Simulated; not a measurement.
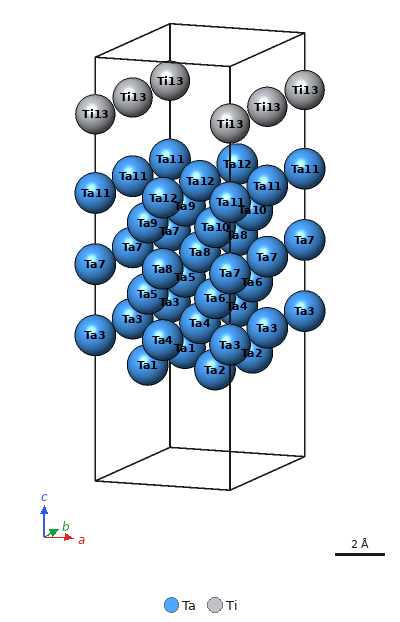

**Figure 1.** The input geometry (spheres-only view of the 1 × 2 repeat of the cell, with the vacuum cut short, seen slightly off an axis; atoms are numbered from 1 in the order of the input). An atom can appear more than once, as a periodic image.

## Geometry relaxation, with input and output: Ta12Ti (part 1 of 3)

System: Ta12Ti (slab, 13 atoms in the cell).
Method: DFT PBE, scalar-relativistic, plane waves, PAW, spin-polarised.

The structure derives from an entry of the Crystallography Open Database. The input holds or restrains some coordinates. Forces given for the steps count only the free coordinates. It belongs to a series of runs on one base structure; here: Ti at a top Ta site, atoms relaxed. Figures and captions count atoms from 1; the log counts them from 0 in places.

### The input
```yaml
crystal:
  lattice:
    - [5.96798124, 0.0, 0.0]
    - [0.0, 4.22, 0.0]
    - [0.0, 0.0, 28.7599762968]
  atoms:
    - { symbol: Ta, position: [0.25, 0.5, 0.3129348893] }
    - { symbol: Ta, position: [0.75, 0.5, 0.3129348893] }
    - { symbol: Ta, position: [0.0, 0.0, 0.3648123697] }
    - { symbol: Ta, position: [0.5, 0.0, 0.3648123697] }
    - { symbol: Ta, position: [0.25, 0.5, 0.416689859] }
    - { symbol: Ta, position: [0.75, 0.5, 0.416689859] }
    - { symbol: Ta, position: [0.0, 0.0, 0.4685673482] }
    - { symbol: Ta, position: [0.5, 0.0, 0.4685673482] }
    - { symbol: Ta, position: [0.25, 0.5, 0.5204448375] }
    - { symbol: Ta, position: [0.75, 0.5, 0.5204448375] }
    - { symbol: Ta, position: [0.0, 0.0, 0.5723223179] }
    - { symbol: Ta, position: [0.5, 0.0, 0.5723223179] }
    - { symbol: Ti, position: [0.0, 0.0, 0.6870651107], spin: 2.0 }
basis:
  ecutwfc: 420.0
  fft_grid_basis: typed
kpoints:
  mp_grid: { grid: [5, 6, 1] }
hamiltonian:
  xc: pbe
  pseudopotentials: { kind: paw }
scf:
  occupations: { method: gaussian, width: 0.1 }
output:
  forces: true
  eigenvalues: true
  populations: true
efield:
  axis: 3
  dipole_correction: true
  ramp_width: 0.04
magnetization:
  spin_polarized: true
relax:
  adjacent_minimum: "off"
  f_tol: 0.04
  max_steps: 40
  constraints: [{ sites: [0, 1, 2, 3, 4, 5] }]
```

Machine: 4 threads of Intel Xeon (Sapphire Rapids), 32 GiB of memory available, shared host.

Launched with:
```bash
dft run input.yaml --threads 4 --pin off --max-ram 8847MiB --backend cpu --events-out ev --progress --plain --runs-dir out
```

### The program's output
```
Engine: dft, x86_64-unknown-linux-gnu
Pseudopotentials: kind: paw
Pseudopotential: Ta, paw, valence charge 13, recommended cutoff 420 eV (normal), Ta.paw
Pseudopotential: Ti, paw, valence charge 12, recommended cutoff 420 eV (normal), Ti.paw
Functional definition: PBE
  parameter kappa = 0.804
  parameter beta = 0.06672455060314922
  exchange = pbe_x(kappa = kappa, mu = beta*pi^2/3)
  correlation = pbe_c(beta = beta)
Crystal: 13 atoms, lattice volume = 724.317 Å³
Basis set: ecut = 420 eV, 14089 PW (Γ), exchange–correlation on 80×60×400 points (8 copies of the dense FFT grid, shifted against one another)
Bands: 102, of which v1, the nominal top of the filled ones, is band 84 counted from 1 (83 counted from 0)
Symmetry: 4 space group operations
k-points: 12 of 30
Non-local potential: Ta, projectors of the file, l = 0: 3, l = 1: 2, l = 2: 2, l = 3: 1
Non-local potential: Ti, projectors of the file, l = 0: 3, l = 1: 2, l = 2: 3, l = 3: 1
PAW form: soft (Blöchl's): semilocal exchange-correlation on the pseudo side does not see the compensation charge
PAW one-centre angular grid: Ta, 590 points (default); XC on 64 Gauss nodes
PAW one-centre angular grid: Ti, 590 points (default); XC on 64 Gauss nodes
Initial density: superposition of atomic densities (neutral atoms: chi_scale 0, normalization atom)
Starting moments: Σ|m| = 2 μB on 1 of 13 sites
Initial wavefunctions: pseudopotential atomic-orbital guess
Functional: x = pbe(κ = 0.804, μ = 0.2195149727645171), c = pbe(β = 0.06672455060314922)
SCF iter   1: F=—  HF=-121682.734791 eV  |F-HF|=—  |Δ(HF+E_count)|=         —  Δρ=2.46e-2 (↑2.46e-2 ↓1.94e-2)  dr2=2.71e2  dr2_m=3.34e-1  M=1.566 μB ∫|m|=1.638 μB  β_m=1.00  ethr=3.10e-3  p=-0.000 e·Å  D=-1.99e-6 V/Å  ΔV_dip=0.00 eV  dr2_dipole=3.09e1  V_vac-E_F(+/−)=6.86/6.86 eV  ⟨swp⟩=10.2  Hψ=12282  notcnv=0
Mixer restart at iter 1: flushing history
efield: sawtooth ramp at fractional position 0.9800 (placed from the atoms, in the widest stretch of the axis that holds none; the zero of the levels goes with the place), width 0.0400; the density the first Hamiltonian is built on has a dipole p = -0.000 e·Å; the dipole correction subtracts the counter field D = -1.99e-6 V/Å, which shifts the + side's vacuum level by +0.00 eV against the − side's; the planar-averaged density in the ramp window peaks in size at 9.1e-6 e/Å³
preconditioner: auto → LDOS  [metal: Δε(μ)=0.005 eV  Ē_g=3.629 eV  σ=0.100 eV  W_gap=0.03  n_scr=132 (ndim 8)  ℏωp=11.0 eV  f_vac=0.529  D(μ)=25.66/eV (n_scr^D=196)]
spin=Collinear: LDOS preconditioning applied to the charge; magnetization (m = ρ↑ − ρ↓) channel mixes plain (no charge-response kernel on spin).
SCF iter   2: F=—  HF=-121675.478864 eV  |F-HF|=—  |Δ(HF+E_count)|=    7.26e0  Δρ=1.57e-2 (↑1.44e-2 ↓1.57e-2)  dr2=1.35e2  dr2_m=1.98e-2  M=1.835 μB ∫|m|=2.013 μB  β_m=0.49  ethr=3.10e-3  p=-0.135 e·Å  D=-3.36e-2 V/Å  ΔV_dip=0.97 eV  dr2_dipole=3.08e1  V_vac-E_F(+/−)=5.74/4.77 eV  ⟨swp⟩=3.9  Hψ=4157  notcnv=0  defer=143
density mixer auto → msr1: a metal under ldos (density of states about μ 2.49 of a free-electron gas's, 132 screened modes)
SCF iter   3: F=—  HF=-121672.074508 eV  |F-HF|=—  |Δ(HF+E_count)|=    3.40e0  Δρ=1.15e-2 (↑1.02e-2 ↓1.15e-2)  dr2=2.39e1  dr2_m=4.35e-1  M=2.078 μB ∫|m|=2.322 μB  β_m=0.65  ethr=3.10e-3  p=-0.096 e·Å  D=-2.41e-2 V/Å  ΔV_dip=0.69 eV  dr2_dipole=8.69e0  V_vac-E_F(+/−)=3.00/2.31 eV  ⟨swp⟩=7.1  Hψ=7927  notcnv=0  defer=149
SCF iter   4: F=—  HF=-121672.355243 eV  |F-HF|=—  |Δ(HF+E_count)|=   2.81e-1  Δρ=7.22e-3 (↑6.43e-3 ↓7.22e-3)  dr2=9.34e0  dr2_m=9.75e-2  M=2.175 μB ∫|m|=2.378 μB  β_m=0.57  ethr=3.10e-3  p=0.110 e·Å  D=2.74e-2 V/Å  ΔV_dip=-0.79 eV  dr2_dipole=7.61e-1  V_vac-E_F(+/−)=3.79/4.58 eV  ⟨swp⟩=5.3  Hψ=4184  notcnv=0  defer=129
SCF iter   5: F=—  HF=-121672.221770 eV  |F-HF|=—  |Δ(HF+E_count)|=   1.33e-1  Δρ=4.72e-3 (↑4.72e-3 ↓4.61e-3)  dr2=5.09e0  dr2_m=5.69e-2  M=2.274 μB ∫|m|=2.501 μB  β_m=0.78  ethr=3.10e-3  p=0.137 e·Å  D=3.42e-2 V/Å  ΔV_dip=-0.98 eV  dr2_dipole=6.29e-1  V_vac-E_F(+/−)=3.60/4.59 eV  ⟨swp⟩=1.9  Hψ=2743  notcnv=0  defer=132
SCF iter   6: F=—  HF=-121672.134039 eV  |F-HF|=—  |Δ(HF+E_count)|=   8.77e-2  Δρ=1.77e-3 (↑1.77e-3 ↓1.76e-3)  dr2=7.48e-1  dr2_m=4.88e-3  M=2.410 μB ∫|m|=2.706 μB  β_m=0.73  ethr=3.03e-3  p=0.109 e·Å  D=2.72e-2 V/Å  ΔV_dip=-0.78 eV  dr2_dipole=2.16e-1  V_vac-E_F(+/−)=3.24/4.02 eV  ⟨swp⟩=3.4  Hψ=3082  notcnv=0  defer=143
SCF iter   7: F=—  HF=-121672.116456 eV  |F-HF|=—  |Δ(HF+E_count)|=         —  Δρ=9.41e-4 (↑9.41e-4 ↓3.69e-4)  dr2=2.25e-2  dr2_m=2.18e-3  M=2.498 μB ∫|m|=2.820 μB  β_m=0.73  ethr=4.45e-4  p=0.095 e·Å  D=2.37e-2 V/Å  ΔV_dip=-0.68 eV  dr2_dipole=1.35e-2  V_vac-E_F(+/−)=3.15/3.83 eV  ⟨swp⟩=3.4  Hψ=3464  notcnv=0  defer=144
SCF iter   8: F=—  HF=-121672.121893 eV  |F-HF|=—  |Δ(HF+E_count)|=   5.44e-3  Δρ=4.96e-4 (↑4.96e-4 ↓2.00e-4)  dr2=2.79e-3  dr2_m=5.59e-4  M=2.527 μB ∫|m|=2.861 μB  β_m=0.86  ethr=1.34e-5  p=0.082 e·Å  D=2.05e-2 V/Å  ΔV_dip=-0.59 eV  dr2_dipole=2.61e-4  V_vac-E_F(+/−)=3.16/3.75 eV  ⟨swp⟩=3.3  Hψ=4273  notcnv=0  defer=145
SCF iter   9: F=—  HF=-121672.125223 eV  |F-HF|=—  |Δ(HF+E_count)|=   3.33e-3  Δρ=4.12e-4 (↑4.12e-4 ↓1.34e-4)  dr2=2.75e-3  dr2_m=3.39e-4  M=2.562 μB ∫|m|=2.901 μB  β_m=0.92  ethr=1.66e-6  p=0.085 e·Å  D=2.12e-2 V/Å  ΔV_dip=-0.61 eV  dr2_dipole=1.52e-3  V_vac-E_F(+/−)=3.16/3.77 eV  ⟨swp⟩=3.8  Hψ=4706  notcnv=0  defer=143
SCF iter  10: F=—  HF=-121672.126991 eV  |F-HF|=—  |Δ(HF+E_count)|=   1.77e-3  Δρ=2.30e-4 (↑2.30e-4 ↓7.12e-5)  dr2=1.37e-3  dr2_m=1.03e-4  M=2.606 μB ∫|m|=2.945 μB  β_m=0.85  ethr=1.63e-6  p=0.082 e·Å  D=2.05e-2 V/Å  ΔV_dip=-0.59 eV  dr2_dipole=3.86e-4  V_vac-E_F(+/−)=3.17/3.76 eV  ⟨swp⟩=3.7  Hψ=4614  notcnv=0  defer=142
SCF iter  11: F=—  HF=-121672.127079 eV  |F-HF|=—  |Δ(HF+E_count)|=   8.78e-5  Δρ=1.00e-4 (↑1.00e-4 ↓6.55e-5)  dr2=3.24e-4  dr2_m=3.28e-5  M=2.632 μB ∫|m|=2.969 μB  β_m=0.85  ethr=8.16e-7  p=0.082 e·Å  D=2.04e-2 V/Å  ΔV_dip=-0.59 eV  dr2_dipole=1.86e-4  V_vac-E_F(+/−)=3.15/3.74 eV  ⟨swp⟩=3.6  Hψ=4558  notcnv=0  defer=145
SCF iter  12: F=—  HF=-121672.127175 eV  |F-HF|=—  |Δ(HF+E_count)|=   9.57e-5  Δρ=4.72e-5 (↑4.72e-5 ↓3.56e-5)  dr2=4.74e-5  dr2_m=8.67e-6  M=2.632 μB ∫|m|=2.964 μB  β_m=0.92  ethr=1.93e-7  p=0.083 e·Å  D=2.08e-2 V/Å  ΔV_dip=-0.60 eV  dr2_dipole=1.82e-5  V_vac-E_F(+/−)=3.15/3.75 eV  ⟨swp⟩=2.9  Hψ=4118  notcnv=0  defer=144
SCF iter  13: F=—  HF=-121672.127212 eV  |F-HF|=—  |Δ(HF+E_count)|=   3.72e-5  Δρ=1.91e-5 (↑1.91e-5 ↓1.49e-5)  dr2=2.20e-5  dr2_m=1.22e-6  M=2.635 μB ∫|m|=2.961 μB  β_m=0.91  ethr=2.82e-8  p=0.084 e·Å  D=2.09e-2 V/Å  ΔV_dip=-0.60 eV  dr2_dipole=6.21e-6  V_vac-E_F(+/−)=3.15/3.75 eV  ⟨swp⟩=3.9  Hψ=4583  notcnv=0  defer=144
SCF iter  14: F=—  HF=-121672.127218 eV  |F-HF|=—  |Δ(HF+E_count)|=   6.10e-6  Δρ=2.92e-5 (↑2.92e-5 ↓1.00e-5)  dr2=4.13e-5  dr2_m=1.78e-6  M=2.638 μB ∫|m|=2.962 μB  β_m=0.96  ethr=1.31e-8  p=0.084 e·Å  D=2.09e-2 V/Å  ΔV_dip=-0.60 eV  dr2_dipole=2.33e-5  V_vac-E_F(+/−)=3.15/3.75 eV  ⟨swp⟩=3.0  Hψ=3243  notcnv=0  defer=144
SCF iter  15: F=-121672.127215 eV  HF=-121672.127220 eV  |F-HF|=5.74e-6  |Δ(HF+E_count)|=   2.34e-6  Δρ=8.46e-6 (↑8.46e-6 ↓3.87e-6)  dr2=4.13e-6  dr2_m=1.52e-7  M=2.639 μB ∫|m|=2.962 μB  ethr=1.31e-8  p=0.083 e·Å  D=2.09e-2 V/Å  ΔV_dip=-0.60 eV  dr2_dipole=2.15e-6  V_vac-E_F(+/−)=3.15/3.75 eV  ⟨swp⟩=21.0  Hψ=14200  notcnv=0
SCF 1 converged in 15 iterations: F = -121672.127215 eV  dr2 = 4.13e-6
  greatest PAW one-centre occupation: 0.999 electrons in one spin orbital (limit 2), on the Ta atom at site 6 (counted from 0), in its partial waves of l = 0
relax step   1: F+E_penalty+E_count = -121672.12721454 eV  Δ(F+E_penalty+E_count) = +0.000e0 eV  max|allowed force component| = 1.362e0 eV/Å  Δτ_max = 0.0000 Å  (15 SCF iters, dr2 threshold 4.00e-5 eV, accepted)
Initial density: handed on by an earlier stage of this run
Starting moments: Σ|m| = 2 μB on 1 of 13 sites; this step starts from the density that it was given
Initial wavefunctions: those handed on with the density
SCF iter   1: F=—  HF=-121672.638631 eV  |F-HF|=—  |Δ(HF+E_count)|=         —  Δρ=6.80e-3 (↑6.80e-3 ↓4.83e-3)  dr2=6.65e0  dr2_m=6.81e-2  M=2.523 μB ∫|m|=2.842 μB  β_m=1.00  ethr=3.10e-3  p=0.083 e·Å  D=2.09e-2 V/Å  ΔV_dip=-0.60 eV  dr2_dipole=8.97e-1  V_vac-E_F(+/−)=3.18/3.78 eV  ⟨swp⟩=5.7  Hψ=5628  notcnv=0  defer=98
efield: sawtooth ramp at fractional position 0.9800 (handed on by an earlier solve), width 0.0400; the density the first Hamiltonian is built on has a dipole p = 0.083 e·Å; the dipole correction subtracts the counter field D = 2.09e-2 V/Å, which shifts the + side's vacuum level by -0.60 eV against the − side's; the planar-averaged density in the ramp window peaks in size at 6.7e-6 e/Å³
preconditioner: auto → LDOS  [metal: Δε(μ)=0.016 eV  Ē_g=3.040 eV  σ=0.100 eV  W_gap=0.09  n_scr=132 (ndim 8)  ℏωp=11.0 eV  f_vac=0.540  D(μ)=17.36/eV (n_scr^D=114)]
spin=Collinear: LDOS preconditioning applied to the charge; magnetization (m = ρ↑ − ρ↓) channel mixes plain (no charge-response kernel on spin).
SCF iter   2: F=—  HF=-121672.596959 eV  |F-HF|=—  |Δ(HF+E_count)|=   4.17e-2  Δρ=3.55e-3 (↑3.55e-3 ↓3.34e-3)  dr2=3.57e0  dr2_m=7.22e-4  M=2.548 μB ∫|m|=2.862 μB  β_m=0.42  ethr=3.10e-3  p=0.090 e·Å  D=2.25e-2 V/Å  ΔV_dip=-0.65 eV  dr2_dipole=6.10e-1  V_vac-E_F(+/−)=3.13/3.77 eV  ⟨swp⟩=1.8  Hψ=2917  notcnv=0  defer=119
density mixer auto → msr1: a metal under ldos (density of states about μ 2.63 of a free-electron gas's, 132 screened modes)
SCF iter   3: F=—  HF=-121672.443138 eV  |F-HF|=—  |Δ(HF+E_count)|=   1.54e-1  Δρ=3.18e-3 (↑2.74e-3 ↓3.18e-3)  dr2=2.60e-2  dr2_m=5.42e-2  M=2.556 μB ∫|m|=2.915 μB  β_m=0.69  ethr=2.12e-3  p=0.094 e·Å  D=2.35e-2 V/Å  ΔV_dip=-0.67 eV  dr2_dipole=9.17e-4  V_vac-E_F(+/−)=3.08/3.75 eV  ⟨swp⟩=2.0  Hψ=2669  notcnv=0  defer=150
SCF iter   4: F=—  HF=-121672.517377 eV  |F-HF|=—  |Δ(HF+E_count)|=   7.42e-2  Δρ=8.05e-4 (↑7.29e-4 ↓8.05e-4)  dr2=6.33e-2  dr2_m=2.89e-3  M=2.566 μB ∫|m|=2.940 μB  β_m=0.69  ethr=1.55e-5  p=0.088 e·Å  D=2.19e-2 V/Å  ΔV_dip=-0.63 eV  dr2_dipole=2.06e-2  V_vac-E_F(+/−)=3.13/3.76 eV  ⟨swp⟩=3.0  Hψ=4714  notcnv=0  defer=156
SCF iter   5: F=—  HF=-121672.521195 eV  |F-HF|=—  |Δ(HF+E_count)|=   3.82e-3  Δρ=1.56e-4 (↑1.56e-4 ↓1.09e-4)  dr2=3.45e-3  dr2_m=5.45e-5  M=2.568 μB ∫|m|=2.960 μB  β_m=0.79  ethr=1.55e-5  p=0.084 e·Å  D=2.10e-2 V/Å  ΔV_dip=-0.60 eV  dr2_dipole=1.47e-3  V_vac-E_F(+/−)=3.15/3.75 eV  ⟨swp⟩=1.8  Hψ=3312  notcnv=0  defer=157
SCF iter   6: F=—  HF=-121672.521567 eV  |F-HF|=—  |Δ(HF+E_count)|=   3.72e-4  Δρ=1.10e-4 (↑1.10e-4 ↓5.02e-5)  dr2=2.36e-4  dr2_m=3.05e-5  M=2.576 μB ∫|m|=2.972 μB  β_m=0.90  ethr=2.05e-6  p=0.084 e·Å  D=2.09e-2 V/Å  ΔV_dip=-0.60 eV  dr2_dipole=7.96e-5  V_vac-E_F(+/−)=3.15/3.75 eV  ⟨swp⟩=2.0  Hψ=2666  notcnv=0  defer=157
SCF iter   7: F=—  HF=-121672.521746 eV  |F-HF|=—  |Δ(HF+E_count)|=   1.80e-4  Δρ=4.78e-5 (↑4.78e-5 ↓3.20e-5)  dr2=2.16e-4  dr2_m=5.54e-6  M=2.586 μB ∫|m|=2.986 μB  β_m=0.95  ethr=1.41e-7  p=0.084 e·Å  D=2.10e-2 V/Å  ΔV_dip=-0.60 eV  dr2_dipole=7.59e-5  V_vac-E_F(+/−)=3.15/3.75 eV  ⟨swp⟩=3.1  Hψ=4546  notcnv=0  defer=157
SCF iter   8: F=—  HF=-121672.521781 eV  |F-HF|=—  |Δ(HF+E_count)|=   3.44e-5  Δρ=9.46e-5 (↑9.46e-5 ↓2.30e-5)  dr2=2.16e-4  dr2_m=1.26e-5  M=2.598 μB ∫|m|=2.996 μB  β_m=0.85  ethr=1.29e-7  p=0.084 e·Å  D=2.11e-2 V/Å  ΔV_dip=-0.61 eV  dr2_dipole=1.52e-5  V_vac-E_F(+/−)=3.15/3.76 eV  ⟨swp⟩=2.0  Hψ=3571  notcnv=0  defer=157
SCF iter   9: F=-121672.521776 eV  HF=-121672.521778 eV  |F-HF|=2.20e-6  |Δ(HF+E_count)|=   2.61e-6  Δρ=2.17e-5 (↑2.17e-5 ↓9.00e-6)  dr2=4.64e-6  dr2_m=1.18e-6  M=2.597 μB ∫|m|=2.994 μB  ethr=5.95e-8  p=0.085 e·Å  D=2.11e-2 V/Å  ΔV_dip=-0.61 eV  dr2_dipole=6.20e-7  V_vac-E_F(+/−)=3.15/3.76 eV  ⟨swp⟩=15.7  Hψ=12088  notcnv=0
SCF 2 converged in 9 iterations: F = -121672.521776 eV  dr2 = 4.64e-6
  greatest PAW one-centre occupation: 0.999 electrons in one spin orbital (limit 2), on the Ta atom at site 10 (counted from 0), in its partial waves of l = 0
relax step   2: F+E_penalty+E_count = -121672.52177586 eV  Δ(F+E_penalty+E_count) = -3.946e-1 eV  max|allowed force component| = 1.332e0 eV/Å  Δτ_max = 0.1948 Å  (9 SCF iters, dr2 threshold 1.00e-4 eV, accepted)
[... from here on the SCF iterations and repeated set-up lines of each step are left out, up to the last step ...]
SCF 3 converged in 9 iterations: F = -121672.835475 eV  dr2 = 4.70e-6
relax step   3: F+E_penalty+E_count = -121672.83547450 eV  Δ(F+E_penalty+E_count) = -3.137e-1 eV  max|allowed force component| = 1.278e0 eV/Å  Δτ_max = 0.1949 Å  (9 SCF iters, dr2 threshold 1.00e-4 eV, accepted)
SCF 4 converged in 9 iterations: F = -121673.091240 eV  dr2 = 4.17e-5
relax step   4: F+E_penalty+E_count = -121673.09124034 eV  Δ(F+E_penalty+E_count) = -2.558e-1 eV  max|allowed force component| = 9.780e-1 eV/Å  Δτ_max = 0.1946 Å  (9 SCF iters, dr2 threshold 1.00e-4 eV, accepted)
SCF 5 converged in 9 iterations: F = -121673.266226 eV  dr2 = 2.18e-5
relax step   5: F+E_penalty+E_count = -121673.26622601 eV  Δ(F+E_penalty+E_count) = -1.750e-1 eV  max|allowed force component| = 5.339e-1 eV/Å  Δτ_max = 0.1967 Å  (9 SCF iters, dr2 threshold 1.00e-4 eV, accepted)
SCF 6 converged in 7 iterations: F = -121673.429091 eV  dr2 = 8.73e-6
```

Cost: the PBE relaxation behind this (13 atoms in its input) needed 8.1 min of wall time on 4 threads of Intel Xeon Platinum 8488C (Sapphire Rapids). The machine was shared, so the time is rough. The program was a development build.
